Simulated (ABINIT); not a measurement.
# RbBr (Fm-3m): G0W0 with ABINIT, start to end

Aim: the G0W0 gap of RbBr (Fm-3m) on PBE, step by step.

Main program and level: ABINIT 10.8.3; PBE and many-body steps on it, plane waves.

The database entry behind the starting cell differs from later determinations by our own check (about 0.5 % short), so it need not match the best structure at ambient conditions.

## (1) Set-up

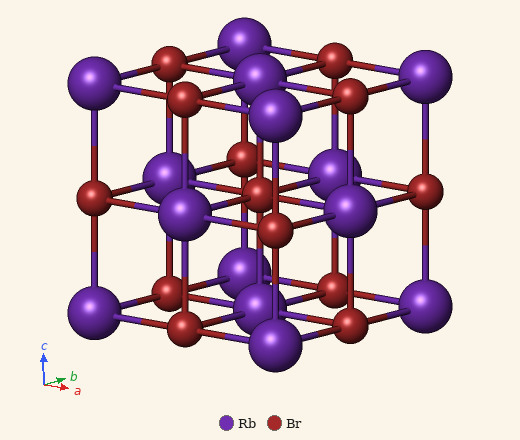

The cell as given, from a free direction (rubidium purple, bromine red). This picture shows the conventional cell, with its axes. Some periodic images of atoms are drawn too.

The cell and positions come from the Crystallography Open Database and are kept as given unless a step says otherwise.

## (2) Ground state

This step: ABINIT 10.8.3; DFT, PBE, plane waves, norm-conserving pseudopotentials.

The ground-state density comes first.

File run.abi:

```
acell 3*1.0 Angstrom
rprim 
  0.000000000000 3.427000000000 3.427000000000
  3.427000000000 0.000000000000 3.427000000000
  3.427000000000 3.427000000000 -0.000000000000
ntypat 2
znucl 37 35
natom 2
typat 1 2
xred 
  0.000000000000 0.000000000000 0.000000000000
  0.500000000000 0.500000000000 0.500000000000
pp_dirpath "pseudos"
pseudos "Rb.upf, Br.upf"
ecut 19
ngkpt 6 6 6
nshiftk 1
shiftk 0 0 0
kptopt 1
chksymbreak 0
nband 13
occopt 1
tolvrs 1e-10
nstep 60
prtwf 0
optforces 0
optstress 0
indata_prefix "in"
outdata_prefix "out"
tmpdata_prefix "tmp"
```

Command:

```console
OMP_NUM_THREADS=1 mpirun -n 4 abinit run.abi > log
```

Numbers of over 12 decimals in the logs are rounded to 6 here.

The program printed:

```text
.Version 10.8.3 of ABINIT. v10.8.2 released Aug 2026.

 Symmetries : space group Fm -3 m (#225); Bravais cF (face-center cubic)
================================================================================
 Values of the parameters that define the memory need of the present run
     intxc =       0    ionmov =       0      iscf =       7    lmnmax =       6
     lnmax =       6     mgfft =      36  mpssoang =       3    mqgrid =    3001
     natom =       2  nloc_mem =       1    nspden =       1   nspinor =       1
    nsppol =       1      nsym =      48    n1xccc =    2501    ntypat =       2
    occopt =       1   xclevel =       2
-    mband =          13        mffmem =           1         mkmem =           4
       mpw =        2174          nfft =       46656          nkpt =          16
================================================================================
  Rough estimation (10% accuracy) of disk space for files :
================================================================================

--------------------------------------------------------------------------------
------------- Echo of variables that govern the present computation ------------
--------------------------------------------------------------------------------
 -outvars: echo values of preprocessed input variables --------
            acell      1.8897261259E+00  1.8897261259E+00  1.8897261259E+00 Bohr

      chksymbreak           0
             ecut      1.90000000E+01 Hartree
-          fftalg         312

              ixc     -101130
              kpt      0.00000000E+00  0.00000000E+00  0.00000000E+00
                       1.66666667E-01  0.00000000E+00  0.00000000E+00
                       3.33333333E-01  0.00000000E+00  0.00000000E+00
                       5.00000000E-01  0.00000000E+00  0.00000000E+00
                       1.66666667E-01  1.66666667E-01  0.00000000E+00
                       3.33333333E-01  1.66666667E-01  0.00000000E+00
                       5.00000000E-01  1.66666667E-01  0.00000000E+00
                      -3.33333333E-01  1.66666667E-01  0.00000000E+00
                      -1.66666667E-01  1.66666667E-01  0.00000000E+00
   [... 5 further rows ...]
                      -3.33333333E-01  3.33333333E-01  1.66666667E-01
                      -3.33333333E-01  5.00000000E-01  1.66666667E-01
         kptrlatt        6    0    0      0    6    0      0    0    6
          kptrlen      5.49514580E+01
P           mkmem           4
            natom           2
            nband          13
            ngfft          36      36      36
             nkpt          16
            nstep          60
             nsym          48
           ntypat           2
              occ      2.000000  2.000000  2.000000  2.000000  2.000000  2.000000
                       2.000000  2.000000  0.000000  0.000000  0.000000  0.000000
                       0.000000
        optforces           0
        optstress           0
            prtwf           0
            rprim      0.0000000000E+00  3.4270000000E+00  3.4270000000E+00
[...]
spgroup         225

           tolvrs      1.00000000E-10

             xred      0.0000000000E+00  0.0000000000E+00  0.0000000000E+00
[...]
znucl       37.00000   35.00000

================================================================================

 chkinp: Checking input parameters for consistency.

================================================================================
== DATASET  1 ==================================================================
-   mpi_nproc: 4, omp_nthreads: 1 (-1 if OMP is not activated)

--- !DatasetInfo
iteration_state: {dtset: 1, }
dimensions: {natom: 2, nkpt: 16, mband: 13, nsppol: 1, nspinor: 1, nspden: 1, mpw: 2174, }
cutoff_energies: {ecut:  19.0, pawecutdg:  -1.0, }
electrons: {nelect:   1.60000000E+01, charge:   0.00000000E+00, occopt:   1.00000000E+00, tsmear:   1.00000000E-02, }

 Real(R)+Recip(G) space primitive vectors, cartesian coordinates (Bohr,Bohr^-1):
 R(1)=  0.0000000  6.4760914  6.4760914  G(1)= -0.0772071  0.0772071  0.0772071
 R(2)=  6.4760914  0.0000000  6.4760914  G(2)=  0.0772071 -0.0772071  0.0772071
 R(3)=  6.4760914  6.4760914  0.0000000  G(3)=  0.0772071  0.0772071 -0.0772071
 Unit cell volume ucvol=  5.4321144E+02 bohr^3
 Angles (23,13,12)=  6.00000000E+01  6.00000000E+01  6.00000000E+01 degrees

 getcut: wavevector=  0.0000  0.0000  0.0000  ngfft=  36  36  36
         ecut(hartree)=     19.000   => boxcut(ratio)=   2.00324

--- Pseudopotential description ------------------------------------------------
- Rb Generated using ONCVPSP code by D. R. Hamann
- 37.00000   9.00000  171031                  znucl, zion, pspdat
12 -101130 2 -1 2308                          pspcod,pspxc,lmax,lloc,mmax
     nproj     2     2     2
  pspatm : epsatm=   34.45470878
         --- l  ekb(1:nproj) -->
[...]
pspatm: atomic psp has been read  and splines computed

- Br Generated using ONCVPSP code by D. R. Hamann
- 35.00000   7.00000  171031                  znucl, zion, pspdat
12 -101130 2 -1 1098                          pspcod,pspxc,lmax,lloc,mmax
     nproj     2     2     2
  pspatm : epsatm=   11.64859065
         --- l  ekb(1:nproj) -->
[...]
2    2.589748    0.385882
 pspatm: atomic psp has been read  and splines computed

   7.37652791E+02                                ecore*ucvol(ha*bohr**3)
--------------------------------------------------------------------------------

_setup2: Arith. and geom. avg. npw (full set) are    2148.356    2148.321

================================================================================

--- !BeginCycle
iteration_state: {dtset: 1, }
solver: {iscf: 7, nstep: 60, nline: 4, wfoptalg: 0, }
tolerances: {tolvrs: 1.00E-10, }

     iter   Etot(hartree)      deltaE(h)  residm     vres2
 ETOT  1  -42.919326766497    -4.292E+01 2.148E-02 5.695E+01
 ETOT  2  -42.937657193746    -1.833E-02 1.882E-02 2.540E+00
 ETOT  3  -42.938068935354    -4.117E-04 1.819E-03 3.897E-01
 ETOT  4  -42.938088369369    -1.943E-05 6.787E-04 3.269E-02
 ETOT  5  -42.938089964393    -1.595E-06 5.464E-04 3.243E-04
 ETOT  6  -42.938089977893    -1.350E-08 1.993E-04 1.758E-06
 ETOT  7  -42.938089978009    -1.162E-10 1.308E-04 9.622E-08
 ETOT  8  -42.938089978019    -9.742E-12 7.673E-05 2.875E-09
 ETOT  9  -42.938089978018     1.002E-12 2.935E-05 6.802E-11

 At SCF step    9       vres2   =  6.80E-11 < tolvrs=  1.00E-10 =>converged.

--- !ResultsGS
iteration_state: {dtset: 1, }
comment   : Summary of ground state results
lattice_vectors:
- [  0.0000000,   6.4760914,   6.4760914, ]
- [  6.4760914,   0.0000000,   6.4760914, ]
- [  6.4760914,   6.4760914,  -0.0000000, ]
lattice_lengths: [   9.15858,    9.15858,    9.15858, ]
lattice_angles: [ 60.000,  60.000,  60.000, ] # degrees, (23, 13, 12)
lattice_volume:   5.4321144E+02
convergence: {deltae:  1.002E-12, res2:  6.802E-11, residm:  2.935E-05, diffor:  0.000E+00, }
etotal    :  -4.29380900E+01
entropy   :   0.00000000E+00
fermie    :  -3.82805169E-02
cartesian_stress_tensor: null
pressure_GPa: null
xred      :
- [  0.0000E+00,   0.0000E+00,   0.0000E+00, Rb]
- [  5.0000E-01,   5.0000E-01,   5.0000E-01, Br]
cartesian_forces: null
force_length_stats: {min: null, max: null, mean: null, }

 Integrated electronic density in atomic spheres:
 ------------------------------------------------
 Atom  Sphere_radius  Integrated_density
    1        2.00000          6.04011203
    2        2.00000          4.25675229
================================================================================

 ----iterations are completed or convergence reached----

 Mean square residual over all n,k,spin=   28.329E-08; max=  29.351E-06
 reduced coordinates (array xred) for    2 atoms
       0.000000000000      0.000000000000      0.000000000000
       0.500000000000      0.500000000000      0.500000000000
 rms dE/dt=  0.0000E+00; max dE/dt=  0.0000E+00; dE/dt below (all hartree)
    1       0.000000000000      0.000000000000      0.000000000000
    2       0.000000000000      0.000000000000      0.000000000000

 cartesian coordinates (angstrom) at end:
    1      0.000000     0.000000     0.000000
    2      3.427000     3.427000     3.427000
 length scales=  1.889726125908  1.889726125908  1.889726125908 bohr
              =  1.000000000000  1.000000000000  1.000000000000 angstroms
 prteigrs : about to open file out_EIG
 Fermi (or HOMO) energy (hartree) =  -0.03828   Average Vxc (hartree)=  -0.27156
 Eigenvalues (hartree) for nkpt=  16  k points:
 kpt#   1, nband= 13, wtk=  0.00463, kpt=  0.0000  0.0000  0.0000 (reduced coord)
  -0.93590   -0.48605   -0.35047   -0.35047   -0.35047   -0.03828   -0.03828   -0.03828
   0.12208    0.22944    0.22944    0.22944    0.26211
 prteigrs : prtvol=0 or 1, do not print more k-points.

--- !EnergyTerms
iteration_state     : {dtset: 1, }
comment             : Components of total free energy in Hartree
kinetic             :  1.16832611025282E+01
hartree             :  7.38146148238216E+00
xc                  : -1.22925326011354E+01
Ewald energy        : -2.83094525709479E+01
psp_core            :  1.35794780975051E+00
local_psp           : -2.38293239440908E+01
non_local_psp       :  1.07054874349507E+00
total_energy        : -4.29380899780181E+01
total_energy_eV     : -1.16840495105654E+03
band_energy         : -5.27028916339994E+00

== END DATASET(S) ==============================================================
================================================================================

 -outvars: echo values of variables after computation  --------
           etotal     -4.2938089978E+01
            nband          13
             nkpt          16
          spgroup         225
 [... the other variables as echoed above ...]

 Calculation completed.
```

It took 4.4 s on 4 MPI ranks of Arm Neoverse V2, shared host; peak memory 0.31 GiB.

This step gave:

```
total energy               : -1168.4050 eV
gap                        : 4.364 eV
k of the valence top       : 0, 0, 0
k of the conduction bottom : 0, 0, 0
least direct gap           : 4.364 eV
```

The gap is direct, at Γ.

## (3) Bands along the symmetry lines

Levels along a band path, at the cheap level, show where the edges lie and whether the meshes to come will hold them.

File run.abi:

```
acell 3*1.0 Angstrom
rprim 
  0.000000000000 3.427000000000 3.427000000000
  3.427000000000 0.000000000000 3.427000000000
  3.427000000000 3.427000000000 -0.000000000000
ntypat 2
znucl 37 35
natom 2
typat 1 2
xred 
  0.000000000000 0.000000000000 0.000000000000
  0.500000000000 0.500000000000 0.500000000000
pp_dirpath "pseudos"
pseudos "Rb.upf, Br.upf"
ecut 19
iscf -2
irdden 1
kptopt 0
nkpt 50
kpt 
  0.00000000 0.00000000 0.00000000
  0.06250000 0.00000000 0.06250000
  0.12500000 0.00000000 0.12500000
  0.18750000 0.00000000 0.18750000
  0.25000000 0.00000000 0.25000000
  0.31250000 0.00000000 0.31250000
  0.37500000 0.00000000 0.37500000
  0.43750000 0.00000000 0.43750000
  0.50000000 0.00000000 0.50000000
  0.51562500 0.03125000 0.51562500
  0.53125000 0.06250000 0.53125000
  0.54687500 0.09375000 0.54687500
  0.56250000 0.12500000 0.56250000
  0.57812500 0.15625000 0.57812500
  0.59375000 0.18750000 0.59375000
  0.60937500 0.21875000 0.60937500
  0.62500000 0.25000000 0.62500000
  0.37500000 0.37500000 0.75000000
  0.32812500 0.32812500 0.65625000
  0.28125000 0.28125000 0.56250000
  0.23437500 0.23437500 0.46875000
  0.18750000 0.18750000 0.37500000
  0.14062500 0.14062500 0.28125000
  0.09375000 0.09375000 0.18750000
  0.04687500 0.04687500 0.09375000
  0.00000000 0.00000000 0.00000000
  0.06250000 0.06250000 0.06250000
  0.12500000 0.12500000 0.12500000
  0.18750000 0.18750000 0.18750000
  0.25000000 0.25000000 0.25000000
  0.31250000 0.31250000 0.31250000
  0.37500000 0.37500000 0.37500000
  0.43750000 0.43750000 0.43750000
  0.50000000 0.50000000 0.50000000
  0.50000000 0.46875000 0.53125000
  0.50000000 0.43750000 0.56250000
  0.50000000 0.40625000 0.59375000
  0.50000000 0.37500000 0.62500000
  0.50000000 0.34375000 0.65625000
  0.50000000 0.31250000 0.68750000
  0.50000000 0.28125000 0.71875000
  0.50000000 0.25000000 0.75000000
  0.50000000 0.21875000 0.71875000
  0.50000000 0.18750000 0.68750000
  0.50000000 0.15625000 0.65625000
  0.50000000 0.12500000 0.62500000
  0.50000000 0.09375000 0.59375000
  0.50000000 0.06250000 0.56250000
  0.50000000 0.03125000 0.53125000
  0.50000000 0.00000000 0.50000000
istwfk *1
nband 15
nbdbuf 2
tolwfr 1e-08
nstep 40
prtwf 0
prtvol 0
indata_prefix "in"
outdata_prefix "out"
tmpdata_prefix "tmp"
```

The program printed:

```text
.Version 10.8.3 of ABINIT. v10.8.2 released Aug 2026.

 Symmetries : space group Fm -3 m (#225); Bravais cF (face-center cubic)
[... echo of the input left out ...]
== DATASET  1 ==================================================================
-   mpi_nproc: 4, omp_nthreads: 1 (-1 if OMP is not activated)

--- !DatasetInfo
iteration_state: {dtset: 1, }
dimensions: {natom: 2, nkpt: 50, mband: 15, nsppol: 1, nspinor: 1, nspden: 1, mpw: 2180, }
cutoff_energies: {ecut:  19.0, pawecutdg:  -1.0, }
electrons: {nelect:   1.60000000E+01, charge:   0.00000000E+00, occopt:   1.00000000E+00, tsmear:   1.00000000E-02, }

 Real(R)+Recip(G) space primitive vectors, cartesian coordinates (Bohr,Bohr^-1):
 R(1)=  0.0000000  6.4760914  6.4760914  G(1)= -0.0772071  0.0772071  0.0772071
 R(2)=  6.4760914  0.0000000  6.4760914  G(2)=  0.0772071 -0.0772071  0.0772071
 R(3)=  6.4760914  6.4760914  0.0000000  G(3)=  0.0772071  0.0772071 -0.0772071
 Unit cell volume ucvol=  5.4321144E+02 bohr^3
 Angles (23,13,12)=  6.00000000E+01  6.00000000E+01  6.00000000E+01 degrees

 getcut: wavevector=  0.0000  0.0000  0.0000  ngfft=  36  36  36
         ecut(hartree)=     19.000   => boxcut(ratio)=   2.00324

--- Pseudopotential description ------------------------------------------------
- Rb Generated using ONCVPSP code by D. R. Hamann
- 37.00000   9.00000  171031                  znucl, zion, pspdat
12 -101130 2 -1 2308                          pspcod,pspxc,lmax,lloc,mmax
     nproj     2     2     2
  pspatm : epsatm=   34.45470878
         --- l  ekb(1:nproj) -->
             0    8.246201   -0.469081
             1    3.243116   -0.369397
             2   -1.026759    0.985281
 pspatm: atomic psp has been read  and splines computed

- Br Generated using ONCVPSP code by D. R. Hamann
- 35.00000   7.00000  171031                  znucl, zion, pspdat
12 -101130 2 -1 1098                          pspcod,pspxc,lmax,lloc,mmax
     nproj     2     2     2
  pspatm : epsatm=   11.64859065
         --- l  ekb(1:nproj) -->
[...]
pspatm: atomic psp has been read  and splines computed

--------------------------------------------------------------------------------

================================================================================
 prteigrs : about to open file out_EIG
 Non-SCF case, kpt    1 (  0.00000  0.00000  0.00000), residuals and eigenvalues=
  1.84E-09  3.21E-09  1.82E-09  5.89E-09  4.90E-09  1.92E-09  1.94E-09  3.79E-09
  8.28E-09  7.50E-09  9.35E-10  2.63E-09  1.12E-09  5.88E-09  1.02E-08
 -9.3590E-01 -4.8605E-01 -3.5047E-01 -3.5047E-01 -3.5047E-01 -3.8280E-02
 -3.8280E-02 -3.8280E-02  1.2208E-01  2.2944E-01  2.2944E-01  2.2944E-01
[...]
Non-SCF case, kpt    2 (  0.06250  0.00000  0.06250), residuals and eigenvalues=
  1.74E-09  1.78E-09  1.71E-09  5.78E-09  1.33E-09  5.87E-09  1.38E-09  5.68E-09
[...]
4.97E-09  6.57E-09  3.75E-09  3.05E-09  5.90E-09  9.64E-09  1.44E-09  6.43E-09
  4.56E-09  1.43E-09  1.55E-09  6.12E-09  9.22E-09  9.10E-09  9.82E-06
[...]
Non-SCF case, kpt   49 (  0.50000  0.03125  0.53125), residuals and eigenvalues=
[...]
Non-SCF case, kpt   50 (  0.50000  0.00000  0.50000), residuals and eigenvalues=
[...]
-9.3547E-01 -4.8409E-01 -3.5718E-01 -3.5312E-01 -3.5312E-01 -5.5652E-02
 -4.4118E-02 -4.4118E-02  1.6807E-01  2.2384E-01  2.9994E-01  3.0018E-01
[...]
--- !ResultsGS
iteration_state: {dtset: 1, }
comment   : Summary of ground state results
lattice_vectors:
- [  0.0000000,   6.4760914,   6.4760914, ]
- [  6.4760914,   0.0000000,   6.4760914, ]
- [  6.4760914,   6.4760914,  -0.0000000, ]
lattice_lengths: [   9.15858,    9.15858,    9.15858, ]
lattice_angles: [ 60.000,  60.000,  60.000, ] # degrees, (23, 13, 12)
lattice_volume:   5.4321144E+02
convergence: {deltae:  0.000E+00, res2:  0.000E+00, residm:  9.895E-09, diffor:  0.000E+00, }
etotal    :  -4.29380900E+01
entropy   :   0.00000000E+00
fermie    :  -3.82805169E-02
cartesian_stress_tensor: null
pressure_GPa: null
xred      :
- [  0.0000E+00,   0.0000E+00,   0.0000E+00, Rb]
- [  5.0000E-01,   5.0000E-01,   5.0000E-01, Br]
cartesian_forces: null
force_length_stats: {min: null, max: null, mean: null, }

 Integrated electronic density in atomic spheres:
 ------------------------------------------------
 Atom  Sphere_radius  Integrated_density
[...]
================================================================================

 ----iterations are completed or convergence reached----

 Mean square residual over all n,k,spin=   46.489E-10; max=  98.950E-10
 reduced coordinates (array xred) for    2 atoms
       0.000000000000      0.000000000000      0.000000000000
       0.500000000000      0.500000000000      0.500000000000

 cartesian coordinates (angstrom) at end:
    1      0.000000     0.000000     0.000000
    2      3.427000     3.427000     3.427000
 length scales=  1.889726125908  1.889726125908  1.889726125908 bohr
              =  1.000000000000  1.000000000000  1.000000000000 angstroms
 prteigrs : about to open file out_EIG
 Eigenvalues (hartree) for nkpt=  50  k points:
 kpt#   1, nband= 15, wtk=  1.00000, kpt=  0.0000  0.0000  0.0000 (reduced coord)
[...]
kpt#   2, nband= 15, wtk=  1.00000, kpt=  0.0625  0.0000  0.0625 (reduced coord)
[...]
kpt#   3, nband= 15, wtk=  1.00000, kpt=  0.1250  0.0000  0.1250 (reduced coord)
[...]
kpt#  49, nband= 15, wtk=  1.00000, kpt=  0.5000  0.0313  0.5313 (reduced coord)
  -0.93547   -0.48413   -0.35714   -0.35316   -0.35299   -0.05558   -0.04460   -0.04428
   0.16902    0.22510    0.29774    0.30111    0.30793    0.35988    0.36087
 kpt#  50, nband= 15, wtk=  1.00000, kpt=  0.5000  0.0000  0.5000 (reduced coord)
  -0.93547   -0.48409   -0.35718   -0.35312   -0.35312   -0.05565   -0.04412   -0.04412
   0.16807    0.22384    0.29994    0.30018    0.30871    0.35982    0.35982

== END DATASET(S) ==============================================================
================================================================================

 -outvars: echo values of variables after computation  --------
            nband          15
             nkpt          50
          spgroup         225
 [... the other variables as echoed above ...]

 Calculation completed.
```

Run time: 6.7 s. Hardware: 4 MPI ranks; peak memory 0.31 GiB; 27 s of CPU time.

This step gave:

```yaml
gap: 4.364 eV
k_of_the_valence_top: 0, 0, 0
k_of_the_conduction_bottom: 0, 0, 0
least_direct_gap: 4.364 eV
```

The gap is 4.364 eV, as in the run before at this level.

The electronic bands at the labelled points (eV, zero at the top of the highest filled band; v1 is the highest filled band, c1 the lowest empty one):

```tsv
point	v4	v3	v2	v1	c1	c2	c3	c4
Γ	-8.50	0.00	0.00	0.00	4.36	7.29	7.29	7.29
X	-8.57	-0.47	-0.16	-0.16	5.62	7.13	9.20	9.21
U	-8.53	-0.49	-0.41	-0.26	6.35	8.13	8.16	8.86
jump to K	-8.53	-0.49	-0.41	-0.26	6.35	8.13	8.16	8.86
Γ	-8.50	0.00	0.00	0.00	4.36	7.29	7.29	7.29
L	-8.45	-0.99	-0.35	-0.35	6.82	7.72	9.49	9.49
W	-8.48	-0.49	-0.35	-0.35	7.09	7.09	8.27	8.62
X	-8.57	-0.47	-0.16	-0.16	5.62	7.13	9.20	9.21
```

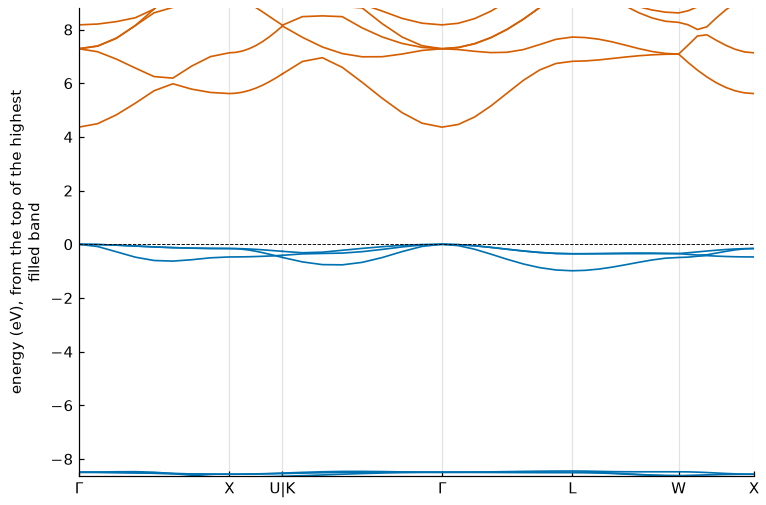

Electronic bands along the path; lines of filled and empty bands in two colours.

(Continued in part 2 of 2.)

[Paths, hosts, dates, memory and timing lines, banners, echoed tables and standing remarks are left out of the program output.]

[Logs are printed without paths, hosts, clocks, repeated set-up lines and the standing remarks that a program may print on its own settings, such as how far it seeks lower states.]

[Runs of the session that timed out or met a known fault of the program may be left out.]

[Hosts, paths, dates, database ids (printed as entryN), source tags and the programs' standing remarks are cut or masked in the printed files.]

[G0W0 gaps are taken among the corrected bands and points alone; a level outside them can change the order at an edge.]

[Where the unnamed code stands beside ABINIT at settings called matched, ABINIT's density can come from a denser mesh and the files from another edition; pairs whose starting gaps differed by over 0.03 eV were left out, so agreement reads better than it is.]
